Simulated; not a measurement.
# Bi_Ca (+1) in a 54-atom cell of CaO (Fm-3m)

Aim: the structure, spin and electronic states of Bi_Ca in CaO (Fm-3m) with charge +1. The model is a cell of 54 host atoms with 1 Ca taken out and 1 Bi put in.

Program: an electronic-structure code. Level of theory: plane-wave PAW DFT, r2SCAN; relaxation and single points of a defect supercell at fixed charge in a uniform background. Results are calculated unless marked as measured.

## (1) Starting point

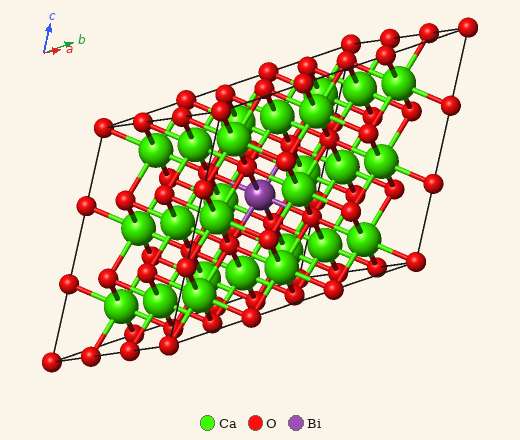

The starting structure, seen from a free direction (calcium green, oxygen red, bismuth purple). Bonds to atoms that aren't drawn are left out. Some periodic images of atoms are drawn too.

The cell holds 54 atoms: 26 Ca, 27 O and 1 Bi. Its edges and angles: a = 10.173 Å, b = 10.173 Å, c = 10.173 Å, α = 60.0°, β = 60.0°, γ = 60.0°. It derives from CaO (space group Fm-3m). Nearest the centre at fractional (0.667, 0.667, 0.333): Bi51 at 0.00 Å, O28 at 2.40 Å, O44 at 2.40 Å, O32 at 2.40 Å, O34 at 2.40 Å, O46 at 2.40 Å, O50 at 2.40 Å, Ca21 at 3.39 Å. The cell carries charge +1.

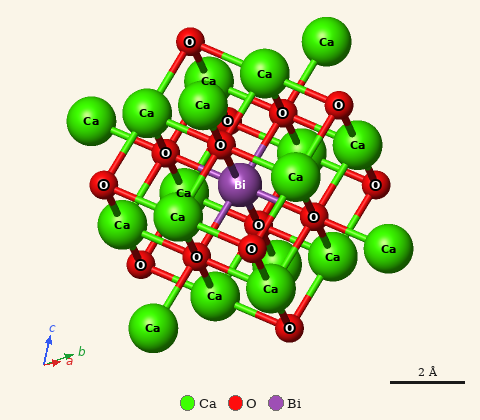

The atoms within 5 Å of the centre.

Structure file:

```xyz
54
Lattice="0.0000 7.1931 7.1931 7.1931 0.0000 7.1931 7.1931 7.1931 0.0000" Properties=species:S:1:pos:R:3 pbc="T T T"
Ca    0.0000    0.0000    0.0000
O     2.3977    2.3977    2.3977
Ca    2.3977    2.3977    0.0000
O     4.7954    4.7954    2.3977
Ca    4.7954    4.7954    0.0000
O     7.1931    7.1931    2.3977
Ca    2.3977    0.0000    2.3977
O     4.7954    2.3977    4.7954
Ca    4.7954    2.3977    2.3977
O     7.1931    4.7954    4.7954
Ca    7.1931    4.7954    2.3977
O     9.5908    7.1931    4.7954
Ca    4.7954    0.0000    4.7954
O     7.1931    2.3977    7.1931
Ca    7.1931    2.3977    4.7954
O     9.5908    4.7954    7.1931
Ca    9.5908    4.7954    4.7954
O    11.9885    7.1931    7.1931
Ca    0.0000    2.3977    2.3977
O     2.3977    4.7954    4.7954
Ca    2.3977    4.7954    2.3977
O     4.7954    7.1931    4.7954
Ca    4.7954    7.1931    2.3977
O     7.1931    9.5908    4.7954
Ca    2.3977    2.3977    4.7954
O     4.7954    4.7954    7.1931
Ca    4.7954    4.7954    4.7954
O     7.1931    7.1931    7.1931
Ca    7.1931    7.1931    4.7954
O     9.5908    9.5908    7.1931
Ca    4.7954    2.3977    7.1931
O     7.1931    4.7954    9.5908
Ca    7.1931    4.7954    7.1931
O     9.5908    7.1931    9.5908
Ca    9.5908    7.1931    7.1931
O    11.9885    9.5908    9.5908
Ca    0.0000    4.7954    4.7954
O     2.3977    7.1931    7.1931
Ca    2.3977    7.1931    4.7954
O     4.7954    9.5908    7.1931
Ca    4.7954    9.5908    4.7954
O     7.1931   11.9885    7.1931
Ca    2.3977    4.7954    7.1931
O     4.7954    7.1931    9.5908
Ca    4.7954    7.1931    7.1931
O     7.1931    9.5908    9.5908
Ca    7.1931    9.5908    7.1931
O     9.5908   11.9885    9.5908
Ca    4.7954    4.7954    9.5908
O     7.1931    7.1931   11.9885
Bi    7.1931    7.1931    9.5908
O     9.5908    9.5908   11.9885
Ca    9.5908    9.5908    9.5908
O    11.9885   11.9885   11.9885
```

The host's dielectric constants go in as inputs: 3.85 for the electrons alone, 16.67 with the ions, computed on the host (DFPT, PBEsol, on the r2SCAN cell), and a cell off the functional's own equilibrium shifts the ionic part.

The cell's shortest repeat is 10.2 Å.

## (2) Relaxing the atoms, r2SCAN

Each atom starts 0.05 Å or so off its site in a random direction: a symmetric start keeps its symmetry, and would miss off-centre moves and Jahn–Teller distortions. Forces are taken at one point at (¼, ¼, ¼). The cell holds 1 electron fewer than the neutral one, with a uniform background that keeps it neutral on the whole.

qp1.relax/input.yaml reads:

```yaml
crystal:
  lattice:
    - [0.0, 2.39769239, 2.39769239]
    - [2.39769239, 0.0, 2.39769239]
    - [2.39769239, 2.39769239, 0.0]
  atoms:
    - { symbol: Ca, position: [0.0, 0.0, 0.0] }
    - { symbol: O, position: [0.5, 0.5, 0.5] }
  supercell: [3, 3, 3]
  defects: [{ substitution: { at: 50, symbol: Bi } }]
total_charge: 1
basis:
  ecutwfc: 500
  xc_grid: 2
hamiltonian:
  xc: r2scan
  pseudopotentials: { kind: paw, paw: { folder: soft_1 } }
kpoints:
  mp_grid: { grid: [1, 1, 1], shift: [0.25, 0.25, 0.25] }
scf:
  occupations: { method: fixed }
  max_iter: 100
output:
  forces: true
  charged_corrections: { epsilon: 3.85, static_epsilon: 16.67 }
relax:
  f_tol: 0.02
  max_steps: 80
  random_displacement: { amplitude: 0.05, seed: 9002 }
checkpoint:
  write: "../qp1.relax.run"
  compress: false
  write_wavefunctions: true
  write_every: 100000
```

The run is started by

```console
$ dft run input.yaml --threads 4 --pin off --max-ram 7536MiB --backend cpu --events-out ev --progress --plain --runs-dir out
```

Numbers of over 12 decimals in the logs are rounded to 6 here.

The program printed:

```text
[... repeated set-up lines and file paths are left out, and long positions are rounded to six places ...]
Engine: dft, aarch64-unknown-linux-gnu
Pseudopotentials: kind: paw
Pseudopotential: Ca, paw, valence charge 10, recommended cutoff 500 eV (meta_gga), soft_1/Ca.paw
Pseudopotential: O, paw, valence charge 6, recommended cutoff 500 eV (meta_gga), soft_1/O.paw
Pseudopotential: Bi, paw, valence charge 15, recommended cutoff 500 eV (meta_gga), soft_1/Bi.paw
Functional definition: r2SCAN
  parameter k0 = 0.174
  parameter k1 = 0.065
  parameter a1 = 4.9479
  exchange = r2scan_x(k0 = k0, k1 = k1, a1 = a1)
  correlation = r2scan_c
Crystal: 54 atoms, lattice volume = 744.345 Å³
Basis set: ecut = 500 eV, 18883 PW (Γ), exchange–correlation on 150×150×150 points (8 copies of the dense FFT grid, shifted against one another)
Bands: 272, of which v1, the nominal top of the filled ones, is band 218 counted from 1 (217 counted from 0)
Symmetry: 1 space group operations
k-points: 1
Non-local potential: Ca, projectors of the file, l = 0: 3, l = 1: 2, l = 2: 2
Non-local potential: O, projectors of the file, l = 0: 2, l = 1: 2, l = 2: 1
Non-local potential: Bi, projectors of the file, l = 0: 2, l = 1: 2, l = 2: 2, l = 3: 1
PAW form: soft (Blöchl's): semilocal exchange-correlation on the pseudo side does not see the compensation charge
PAW frozen core: Ca, regenerated for the run's functional (the file was generated under x = pbe(κ = 0.804, μ = 0.219515), c = pbe(β = 0.066725))
PAW frozen core: O, regenerated for the run's functional (the file was generated under x = pbe(κ = 0.804, μ = 0.219515), c = pbe(β = 0.066725))
PAW frozen core: Bi, regenerated for the run's functional (the file was generated under x = pbe(κ = 0.804, μ = 0.219515), c = pbe(β = 0.066725))
PAW one-centre angular grid: Ca, 302 points (default); XC on 160 Gauss nodes
PAW one-centre angular grid: O, 302 points (default); XC on 160 Gauss nodes
PAW one-centre angular grid: Bi, 590 points (default); XC on 160 Gauss nodes
Initial density: superposition of atomic densities (chi_scale 0.1, normalization cell, long waves kept (reshape's long-wave potential 0.20 eV rms))
Initial wavefunctions: pseudopotential atomic-orbital guess
Functional: x = r2scan, c = r2scan; τ floored in thin density (d = 2e-4 eV/Å³)
SCF iter   1: F=—  HF=-75245.389200 eV  |F-HF|=—  |Δ(HF+E_count)|=         —  Δρ=8.53e-2  dr2=6.35e1  dr2_τ=1.30e0  ethr=3.10e-3  ⟨swp⟩=5.0  Hψ=835  notcnv=0  defer=54
preconditioner: auto → Resta (q_TF=auto, 2.496 Å⁻¹)  ε∞=3.1  [insulator: Δε(μ)=1.093 eV  Ē_g=18.329 eV  n_scr=180 (ndim 8)  ℏωp=26.7 eV  f_vac=0.000  ε∞_Penn≈3.1]
SCF iter   2: F=—  HF=-75236.517380 eV  |F-HF|=—  |Δ(HF+E_count)|=    8.87e0  Δρ=3.73e-2  dr2=1.32e1  dr2_τ=1.51e0  ethr=3.10e-3  ⟨swp⟩=9.0  Hψ=828  notcnv=0  defer=52
SCF iter   3: F=—  HF=-75235.595712 eV  |F-HF|=—  |Δ(HF+E_count)|=   9.22e-1  Δρ=1.82e-2  dr2=2.61e0  dr2_τ=2.56e-1  ethr=3.03e-3  ⟨swp⟩=2.0  Hψ=403  notcnv=0  defer=51
SCF iter   4: F=—  HF=-75236.184150 eV  |F-HF|=—  |Δ(HF+E_count)|=   5.88e-1  Δρ=5.50e-3  dr2=1.69e-1  dr2_τ=1.45e-2  ethr=5.99e-4  ⟨swp⟩=10.0  Hψ=1054  notcnv=0  defer=51
SCF iter   5: F=—  HF=-75236.251039 eV  |F-HF|=—  |Δ(HF+E_count)|=   6.69e-2  Δρ=1.60e-3  dr2=1.82e-2  dr2_τ=2.06e-3  ethr=3.87e-5  ⟨swp⟩=7.0  Hψ=410  notcnv=0  defer=52
SCF iter   6: F=—  HF=-75236.250060 eV  |F-HF|=—  |Δ(HF+E_count)|=   9.80e-4  Δρ=7.81e-4  dr2=4.18e-3  dr2_τ=4.40e-4  ethr=4.18e-6  ⟨swp⟩=5.0  Hψ=339  notcnv=0  defer=52
SCF iter   7: F=—  HF=-75236.251287 eV  |F-HF|=—  |Δ(HF+E_count)|=   1.23e-3  Δρ=1.71e-4  dr2=1.63e-4  dr2_τ=1.98e-5  ethr=9.60e-7  ⟨swp⟩=4.0  Hψ=387  notcnv=0  defer=52
SCF iter   8: F=—  HF=-75236.251373 eV  |F-HF|=—  |Δ(HF+E_count)|=   8.54e-5  Δρ=1.00e-4  dr2=5.55e-5  dr2_τ=7.00e-6  ethr=3.74e-8  ⟨swp⟩=3.0  Hψ=415  notcnv=0  defer=52
SCF iter   9: F=-75236.251363 eV  HF=-75236.251364 eV  |F-HF|=5.69e-7  |Δ(HF+E_count)|=   8.72e-6  Δρ=2.31e-5  dr2=2.65e-6  dr2_τ=4.29e-7  ethr=2.29e-9  ⟨swp⟩=3.0  Hψ=904  notcnv=0
SCF 1 converged in 9 iterations: F = -75236.251363 eV  dr2 = 2.65e-6
  greatest PAW one-centre occupation: 0.995 electrons in one spin orbital (limit 2), on the Ca atom at site 36 (counted from 0), in its partial waves of l = 0
relax step   1: F+E_penalty+E_count = -75236.25136331 eV  Δ(F+E_penalty+E_count) = +0.000e0 eV  max|allowed force component| = 1.190e0 eV/Å  Δτ_max = 0.0000 Å  (9 SCF iters, dr2 threshold 1.00e-5 eV, accepted)
[... the SCF cycles and remarks between the steps are left out from here to the last step ...]
relax step   2: F+E_penalty+E_count = -75235.83015558 eV  Δ(F+E_penalty+E_count) = +4.212e-1 eV  max|allowed force component| = 1.583e0 eV/Å  Δτ_max = 0.1684 Å  (7 SCF iters, dr2 threshold 8.84e-5 eV, rejected (line search))
relax step   3: F+E_penalty+E_count = -75237.02079736 eV  Δ(F+E_penalty+E_count) = -7.694e-1 eV  max|allowed force component| = 2.260e-2 eV/Å  Δτ_max = 0.0768 Å  (10 SCF iters, accepted)
relax step   4: F+E_penalty+E_count = -75236.88301686 eV  Δ(F+E_penalty+E_count) = +1.378e-1 eV  max|allowed force component| = 4.211e-1 eV/Å  Δτ_max = 0.0941 Å  (8 SCF iters, rejected (line search))
SCF iter   1: F=—  HF=-75236.878180 eV  |F-HF|=—  |Δ(HF+E_count)|=         —  Δρ=4.38e-3  dr2=9.72e-2  dr2_τ=1.66e0  ethr=2.23e-4  ⟨swp⟩=6.0  Hψ=580  notcnv=0  defer=51
SCF iter   2: F=—  HF=-75237.021178 eV  |F-HF|=—  |Δ(HF+E_count)|=   1.43e-1  Δρ=1.97e-3  dr2=1.96e-2  dr2_τ=2.64e-3  ethr=2.23e-5  ⟨swp⟩=2.0  Hψ=512  notcnv=0  defer=51
SCF iter   3: F=—  HF=-75237.020149 eV  |F-HF|=—  |Δ(HF+E_count)|=   1.03e-3  Δρ=9.78e-4  dr2=5.82e-3  dr2_τ=8.26e-4  ethr=4.50e-6  ⟨swp⟩=2.0  Hψ=417  notcnv=0  defer=51
SCF iter   4: F=—  HF=-75237.019738 eV  |F-HF|=—  |Δ(HF+E_count)|=   4.11e-4  Δρ=2.74e-4  dr2=3.96e-4  dr2_τ=5.39e-5  ethr=1.33e-6  ⟨swp⟩=2.0  Hψ=337  notcnv=0  defer=51
SCF iter   5: F=—  HF=-75237.020029 eV  |F-HF|=—  |Δ(HF+E_count)|=   2.91e-4  Δρ=9.46e-5  dr2=5.46e-5  dr2_τ=8.48e-6  ethr=9.09e-8  ⟨swp⟩=2.0  Hψ=417  notcnv=0  defer=45
SCF iter   6: F=—  HF=-75237.021471 eV  |F-HF|=—  |Δ(HF+E_count)|=   1.44e-3  Δρ=5.12e-5  dr2=1.52e-5  dr2_τ=2.17e-6  ethr=1.25e-8  ⟨swp⟩=2.0  Hψ=336  notcnv=0  defer=45
SCF iter   7: F=—  HF=-75237.021470 eV  |F-HF|=—  |Δ(HF+E_count)|=   6.95e-7  Δρ=1.37e-5  dr2=9.03e-7  dr2_τ=1.10e-7  ethr=3.49e-9  ⟨swp⟩=2.0  Hψ=336  notcnv=0  defer=45
SCF iter   8: F=-75237.021471 eV  HF=-75237.021471 eV  |F-HF|=1.57e-8  |Δ(HF+E_count)|=   5.87e-7  Δρ=3.69e-6  dr2=7.34e-8  dr2_τ=8.11e-9  ethr=2.29e-11  ⟨swp⟩=2.0  Hψ=830  notcnv=0
SCF 5 converged in 8 iterations: F = -75237.021471 eV  dr2 = 7.34e-8
relax step   5: F+E_penalty+E_count = -75237.02147096 eV  Δ(F+E_penalty+E_count) = -6.736e-4 eV  max|allowed force component| = 8.555e-3 eV/Å  Δτ_max = 0.0050 Å  (8 SCF iters, accepted)
NSCF: frozen V_eff on 1 k-points
the band table was solved once a step of the walk had ended and its energy, with any forces and stress, was formed, with the checks that follow a solve (1221 applications of the Hamiltonian). They found nothing against the state; [...]
iter 1 solved again at ethr=1.70e-11 eV; its pass at ethr=3.10e-3 eV (dr2=7.40e-8 eV) is discarded
SCF iter   1: F=—  HF=-75237.021471 eV  |F-HF|=—  |Δ(HF+E_count)|=         —  Δρ=3.69e-6  dr2=7.34e-8  dr2_τ=8.12e-9  ethr=1.70e-11  ⟨swp⟩=1.0  Hψ=755  notcnv=0
SCF iter   2: F=-75237.021471 eV  HF=-75237.021471 eV  |F-HF|=1.30e-8  |Δ(HF+E_count)|=   2.10e-8  Δρ=1.98e-6  dr2=2.17e-8  dr2_τ=2.69e-9  ethr=1.68e-11  ⟨swp⟩=4.0  Hψ=687  notcnv=0
SCF 6 converged in 2 iterations: F = -75237.021471 eV  dr2 = 2.17e-8
NSCF: frozen V_eff on 1 k-points
the band table was solved once a step of the walk had ended and its energy, with any forces and stress, was formed, with the checks that follow a solve (889 applications of the Hamiltonian). They found nothing against the state; [...]
SCF converged after 2 iterations
Free energy (F): -75237.021471 eV
Harris-Foulkes:  -75237.021471 eV  (|F-HF|=1.30e-8)
Internal energy: -75237.021471 eV  (E = F + TS)
E sigma→0 (E₀):  -75237.021471 eV
Fermi energy:    8.217210 eV
--- Per-component energies (eV) ---
  E_band       = -2956.221697
  E_kinetic    = 11506.507948
  E_local      = -24384.175618  (includes V_loc(G=0)·N_el)
  E_nonlocal   = 4133.641525
  E_hartree    = 8141.680979
  E_xc         = -5412.531357
  E_vxc        = -7648.597426  (∫ρ·V_xc dr)
  E_paw        = -37777.971372  (= ΣΔE_a)
  E_vpaw       = -3317.300630  (= ΣTr[D̂ρ^β])
  E_aug_tail   = 0.007350  (compensation charges beyond the density's cutoff)
  E_vtau       = 470.334651  (kinetic-family band-sum trace: ∫τ·v_τ [+ j·A + Jᵃ·Aᵃ] dr)
  E_ewald      = -31438.456574
  E_core_change = -5.724353  (= ΣΔE_core)
  E_smearing   = -0.000000  (= −TS)
  E_closure    = -0.000000  (closes the sum)
  E_deformation_potential = 19.427584  (in the stress; not in F)
  Σ components = -75237.021471   (vs F -75237.021471, Δ=0.00e0)
--- Forces (eV/Å), atoms counted from 1 ---
  atom   1  Ca    -0.00444118     0.00119161    -0.00109633
  atom   2  O     -0.00028341    -0.00068764     0.00037529
  [... 25 atoms left out ...]
  atom  28  O     -0.00309178    -0.00161551    -0.00090208
  [... 3 atoms left out ...]
  atom  32  O     -0.00369189     0.00741917    -0.00324890
  atom  33  Ca    -0.00211951     0.00141172     0.00148098
  atom  34  O      0.00306581     0.00416902     0.00374056
  atom  35  Ca    -0.00597960    -0.00090489    -0.00013101
  [... 8 atoms left out ...]
  atom  44  O      0.00405612    -0.00227772    -0.00074983
  atom  45  Ca    -0.00212193     0.00110757     0.00282044
  atom  46  O      0.00188482     0.00679924     0.00254940
  [... 3 atoms left out ...]
  atom  50  O      0.00452951     0.00342283    -0.00126346
  atom  51  Bi    -0.00588084    -0.00796845     0.00050517
  [... 3 atoms left out ...]
  max |Σ_I F_I| component: 4.79e-2 eV/Å
--- Charged-cell corrections in eV (Makov–Payne, q = +1.000 e, ε = 16.670) ---
  F (periodic)     = -75237.021471  (uncorrected; the corrections below are reported, never added to it)
  E_corr1          = +0.137647  (monopole, q²α_M/2εL)
  F Makov-Payne    = -75236.883824  (F + E_corr1; no measured alignment; for a localised charge, not one spread in a band: unchecked)
  no potential alignment in this run, which stands beside a crystal: run the host's input off dft write-host-input, and read the two finished runs by dft place-levels (neither reads a slab, a wire or a sheet, whose cell leaves a vacuum)
--- Band table (eV) ---
  k-point 0: bands = ["-31.3094", "-31.2725", "-31.2608", "-31.2606", [... 264 left out ...] "16.1593", "16.1596", "16.1611", "16.1738"]
--- Relaxed structure (5 steps of the walk, 3 accepted, 0 SCFs on fresh bases) ---
  F+E_penalty+E_count = -75237.02147096 eV   max|allowed force component| = 8.555e-3 eV/Å
  atoms:
    - { symbol: Ca, position: [0.001585, 0.000540, -0.001205] }
    - { symbol: O, position: [0.167204, 0.166076, 0.166467] }
    [... 25 atoms left out ...]
    - { symbol: O, position: [0.500261, 0.499125, 0.500569] }
    [... 3 atoms left out ...]
    - { symbol: O, position: [0.500070, 0.833670, 0.166039] }
    - { symbol: Ca, position: [0.330628, 0.666223, 0.333227] }
    - { symbol: O, position: [0.499890, 0.833010, 0.500159] }
    - { symbol: Ca, position: [0.330518, 0.666121, 0.669955] }
    [... 8 atoms left out ...]
    - { symbol: O, position: [0.834662, 0.498987, 0.166168] }
    - { symbol: Ca, position: [0.667297, 0.329477, 0.333290] }
    - { symbol: O, position: [0.834061, 0.498872, 0.500040] }
    [... 3 atoms left out ...]
    - { symbol: O, position: [0.834281, 0.833089, 0.165757] }
    - { symbol: Bi, position: [0.667256, 0.666044, 0.333348] }
    [... 3 atoms left out ...]
```

Elapsed: 1.9 min, on 4 threads of Arm Neoverse V1, shared host; peak memory 1.9 GiB.

Relaxation path:

```csv
step,energy less that of the first step (eV),largest force component (eV/Å)
1,0.0000,1.1896
2,0.4212,1.5829
3,-0.7694,0.0226
4,-0.6317,0.4211
5,-0.7701,0.0086
```

Relaxation steps 2, 4 were tried and not accepted.

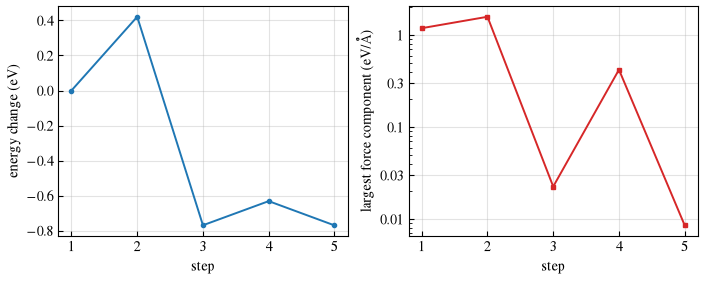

Energy and largest force along the relaxation.

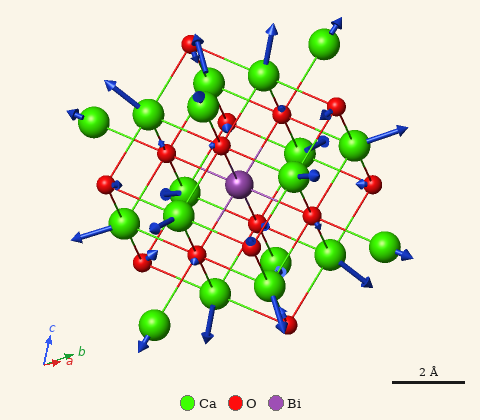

Displacements in the relaxation from the typed sites near the centre, exaggerated, the mean shift taken out; the longest in the cell stands for 0.04 Å.

The atoms that moved most (Å, from the sites as typed, ahead of the random displacement, the mean shift of all atoms taken out):

| atom | dx | dy | dz | length |
| --- | --- | --- | --- | --- |
| Ca47 | 0.000 | 0.025 | -0.025 | 0.035 |
| Ca35 | 0.025 | 0.000 | -0.024 | 0.035 |
| Ca9 | -0.025 | 0.024 | 0.000 | 0.035 |
| Ca21 | 0.024 | -0.024 | 0.000 | 0.034 |
| Ca13 | -0.024 | 0.000 | 0.024 | 0.034 |
| Ca53 | 0.024 | 0.024 | -0.001 | 0.034 |
| Ca37 | 0.000 | -0.024 | 0.024 | 0.034 |
| Ca15 | -0.001 | 0.023 | 0.024 | 0.033 |

The largest force component ends at 0.0086 eV/Å, within the tolerance of 0.02 eV/Å. The energy fell by 0.77 eV, counted from the randomly displaced start.

Neighbours of Bi51 at the end:

```
atom  distance (Å)
 O46         2.399
 O34         2.401
 O28         2.402
 O50         2.403
 O44         2.404
 O32         2.406
Ca53         3.423
Ca15         3.423
Ca39         3.423
Ca45         3.424
Ca33         3.424
Ca35         3.425
Ca47         3.425
Ca49         3.425
 Ca9         3.425
Ca13         3.426
```

(Part 1 of 2 ends here.)

[Logs are printed without paths, hosts, clocks, repeated set-up lines and the standing remarks that a program may print on its own settings, such as how far it seeks lower states.]

[Hosts, paths, dates, database ids (printed as entryN), source tags and the programs' standing remarks are cut or masked in the printed files.]

[A defect's name tells the site on which it was built; relaxed atoms can leave that site.]

[For some hosts the program warned that the k-mesh of the response run may be too coarse for force constants and the static dielectric constant; such warnings are not shown here.]
